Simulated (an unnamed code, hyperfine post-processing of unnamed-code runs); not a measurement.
# Hyperfine shifts in LiTiFeO4 from spin-polarised DFT, part 2 of 2

Wanted: contact shifts and dipolar anisotropies of 7Li, 17O and 47Ti in paramagnetic LiTiFeO4 at 320 K.

DFT, PBEsol+U, plane-wave PAW, default files, collinear spin, scalar-relativistic.

So far: Starting point; All moments parallel.

## Step 3: Reversing single moments

Above the ordering point the moments are not free: their couplings set the Weiss constant, which scales every shift. Reversing one ion measures these couplings, and shows at once how much of each shift that ion sends.

The input, input.yaml:

```yaml
crystal:
  lattice:
    - [7.90587824, 0.0, 0.0]
    - [-0.00154276, 3.99059173, 0.0]
    - [-1.96970056, -1.99111148, 4.66820179]
  atoms:
    - { symbol: Fe, position: [0.4866084561, 0.0149486329, 0.0268170839], spin: -3.9 }
    - { symbol: Fe, position: [0.9866084561, 0.0149486329, 0.0268170839], spin: 3.9 }
    - { symbol: Ti, position: [0.3813117288, 0.241312319, 0.5345197427] }
    - { symbol: Ti, position: [0.8813117288, 0.241312319, 0.5345197427] }
    - { symbol: O, position: [0.0956996459, 0.2375715358, 0.4707922845] }
    - { symbol: O, position: [0.5956996459, 0.2375715358, 0.4707922845] }
    - { symbol: O, position: [0.2573596046, 0.0588764521, 0.1125177516] }
    - { symbol: O, position: [0.7573596046, 0.0588764521, 0.1125177516] }
    - { symbol: O, position: [0.3789488645, 0.8023340502, 0.5846499649] }
    - { symbol: O, position: [0.8789488645, 0.8023340502, 0.5846499649] }
    - { symbol: O, position: [0.4685320929, 0.4813745713, 0.9532790128] }
    - { symbol: O, position: [0.9685320929, 0.4813745713, 0.9532790128] }
    - { symbol: Li, position: [0.2470156072, 0.5326304388, 0.0674241596] }
    - { symbol: Li, position: [0.7470156072, 0.5326304388, 0.0674241596] }
magnetization:
  spin_polarized: true
kpoints:
  mp_grid: { grid: [4, 7, 5] }
scf:
  lower_state_search: "off"
  occupations: { method: fermi_dirac, width: 0.02 }
hamiltonian:
  xc: pbesol
  hubbard: [{ species: Fe, l: d, u_eff: 4 }]
output:
  efg:
    contact_densities: true
    quadrupole_moments_barn: { Ti: 0.302, O: -0.02558, Li: -0.0401 }
  forces: false
```

On the command line:

```
$ dft run input.yaml --threads 4 --pin off --max-ram 8192MiB --backend cpu --events-out ev --progress --plain --runs-dir out
```

The program printed:

```text
[a pick of lines, long numbers rounded; other set-up, energy and force rows are left out]
[...]
atom   1  Fe V_zz =    +1.167731   η = 0.4978   by run symmetry: allowed
[...]
atom   2  Fe V_zz =    +1.167731   η = 0.4978   by run symmetry: allowed
[...]
atom   3  Ti V_zz =    -2.701003   η = 0.0918   by run symmetry: allowed   C_q = -19.7236 MHz
[...]
atom   4  Ti V_zz =    -2.701003   η = 0.0918   by run symmetry: allowed   C_q = -19.7236 MHz
[...]
atom   5  O  V_zz =    -3.569017   η = 0.6187   by run symmetry: allowed   C_q = +2.2075 MHz
[...]
atom   6  O  V_zz =    -3.569017   η = 0.6187   by run symmetry: allowed   C_q = +2.2075 MHz
[...]
atom   7  O  V_zz =    +4.250186   η = 0.0599   by run symmetry: allowed   C_q = -2.6288 MHz
[...]
atom   8  O  V_zz =    +4.250186   η = 0.0599   by run symmetry: allowed   C_q = -2.6288 MHz
[...]
atom   9  O  V_zz =    -3.952374   η = 0.4751   by run symmetry: allowed   C_q = +2.4446 MHz
[...]
atom  10  O  V_zz =    -3.952374   η = 0.4751   by run symmetry: allowed   C_q = +2.4446 MHz
[...]
atom  11  O  V_zz =    +3.332034   η = 0.0723   by run symmetry: allowed   C_q = -2.0609 MHz
[...]
atom  12  O  V_zz =    +3.332034   η = 0.0723   by run symmetry: allowed   C_q = -2.0609 MHz
[...]
atom  13  Li V_zz =    +0.166333   η = 0.2814   by run symmetry: allowed   C_q = -0.1613 MHz
[...]
atom  14  Li V_zz =    +0.166333   η = 0.2814   by run symmetry: allowed   C_q = -0.1613 MHz
[...]
Occupation matrices written to <dir>
```

It took 41 s on 4 threads of Arm Neoverse V1, shared host; peak memory 1.4 GiB.

The parallel state has -18745.0853 eV at zero smearing. Each flip reverses one ion with all its periodic images. It gives an energy and, by half the change of the contact field, the share of that set of ions in each shift at 320 K (ppm; atoms of one site can get unlike shares):

```tsv
atom reversed	energy (eV)	change (meV)	Li	O(1)	O(2)	O(3)	O(4)	Ti
Fe1	-18745.3108	-225.5	269 / 373	880 / 17700	22600 / 23200	205 / 18600	1160 / 45000	1530 / 6170
```

In mean-field theory Θ = ΔE (S + 1) / (6 S k_B): Θ = -610 K. Couplings between an ion and its own images are missing, and in this cell images lie no farther than 1.2 times the shortest distance between magnetic ions, so couplings that may matter are lost and this Θ is not relied on. Θ = 0 is used for the shifts.

## Step 4: Cost against result

Spin transfer to the ligands hangs on how far the functional delocalises the open shell, so other levels show how much the fields depend on it.

Contact fields (T) with all moments parallel; times on 4 threads of Arm Neoverse V1, shared host.

```tsv
level	moment (μB)	time	Li	O(1)	O(2)	O(3)	O(4)	Ti
PBEsol +U Fe 4 eV	10.00	1.7 min	0.131	3.80	9.36	3.83	9.42	1.57
LDA +U Fe 3 eV	10.00	76 s	0.150	3.77	9.21	3.80	9.29	1.68
PBEsol (gap closed)	9.28	83 s	0.197	4.10	9.90	4.18	9.96	2.01
```

## Step 5: Scaling to the paramagnet

The shift is δ = B · g μB (S + 1) / (3 k_B (T − Θ)) with g = 2; at 320 K and Θ = 0 K one tesla gives 4898 ppm. The anisotropy is a sum over point dipoles on the Fe ions, scaled alike; on atoms bound to Fe, spin in their own p shell adds an anisotropy that this leaves out.

```tsv
site	nucleus	δ_iso (ppm)	with the calculated Θ	reduced anisotropy (ppm)	asymmetry
Li	7Li	642	221	-3240	0.03
O(1)	17O	18600	6400	5200	0.00
O(2)	17O	45800	15800	9790	0.01
O(3)	17O	18800	6450	5260	0.00
O(4)	17O	46100	15900	9840	0.03
Ti	47Ti	7700	2650	1930	0.08
```

The reduced anisotropy is δ_zz − δ_iso, with zz the principal value farthest from δ_iso. The Weiss constant adds its own doubt: exchange couplings from semilocal functionals with a U can miss even their sign, and a Θ lower by 100 K would lower every shift by 24 %.

7Li MAS at 7.05 T (116.7 MHz), 40 kHz, 320 K; contact and dipolar shift alone, no orbital or quadrupolar part; lines under 1.5 % of the strongest are left out. NMR lines, with heights relative to the strongest:

```tsv
position (ppm)	label	intensity
-3129.4	Li -11	1.5
-2786.5	Li -10	4.3
-2443.6	Li -9	10
-2100.8	Li -8	20
-1757.9	Li -7	28
-1415.0	Li -6	33
-1072.2	Li -5	20
-729.3	Li -4	31
-386.5	Li -3	21
-43.6	Li -2	40
299.3	Li -1	38
642.1	Li centre	28
985.0	Li +1	28
1327.8	Li +2	63
1670.7	Li +3	97
2013.6	Li +4	100
2356.4	Li +5	38
2699.3	Li +6	9.0
3042.1	Li +7	2.5
```

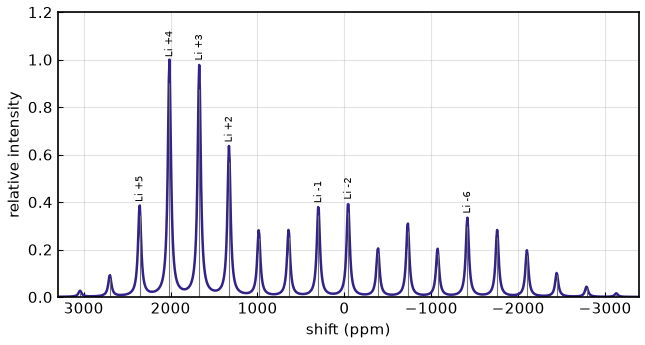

The NMR spectrum, broadened with Lorentzians of width 43 ppm; bars mark the lines.

## Step 6: Summary of results

```yaml
spin_of_fe: 2.50
weiss_constant_mean_field_rough_not_used: -610 K
7li_contact_shift_at_320_k_theta_0_k: 642 ppm
17o_contact_shift_at_320_k_theta_0_k: 18600, 45800, 18800, 46100 ppm
47ti_contact_shift_at_320_k_theta_0_k: 7700 ppm
```

In words: At 320 K the Fe moments shift 7Li on Li by 642 ppm, 17O on O(1) by 18600 ppm, 17O on O(2) by 45800 ppm, 17O on O(3) by 18800 ppm, 17O on O(4) by 46100 ppm and 47Ti on Ti by 7700 ppm, scaled with a pure Curie law. No measured Weiss constant is at hand, and the one from single flips is too rough to scale with, so the shifts are given for a pure Curie law; the couplings found are strong, so their size is uncertain by a factor of two or more. The flip reverses only 2 of the 4 nearest couplings; if all are alike and farther ones are small, Θ would be near -1221 K, and at 320 K every shift would be 0.21 times the value at Θ = 0. The calculated Θ of -610 K would multiply them by 0.34. Over the levels shown that keep the moment and carry no mark, the field at Li runs from 0.131 T (PBEsol +U Fe 4 eV) to 0.150 T (LDA +U Fe 3 eV). Some levels end with another total moment, so their fields belong to another state. 2 further runs of this session (trial settings, or flips that did not finish) are not shown. All this holds only well above the ordering temperature and the strongest exchange, neither of which is computed. The orbital (chemical) shift and the pseudocontact shift from g anisotropy are not included. Couplings this strong may order the moments above this temperature, where no paramagnetic shift is seen. For anions bound to the magnetic ion the point-dipole anisotropy lacks the spin in their own p orbitals, and their lines are broad and relax fast. On O(1), O(2), O(3) and O(4) total and valence fields differ by over a quarter of the total (by up to 0.43 times the total); that core part hangs on the functional and on the program's treatment of the cores, and where it exceeds the total neither size nor sign of the shift is settled. The dipole sum is for a spherical crystallite; bulk susceptibility, which broadens real lines, and quadrupolar couplings are left out.

[Logs are printed without paths, hosts, clocks, repeated set-up lines and the standing remarks that a program may print on its own settings, such as how far it seeks lower states.]

[Hosts, paths, dates, database ids (printed as entryN), source tags and the programs' standing remarks are cut or masked in the printed files.]
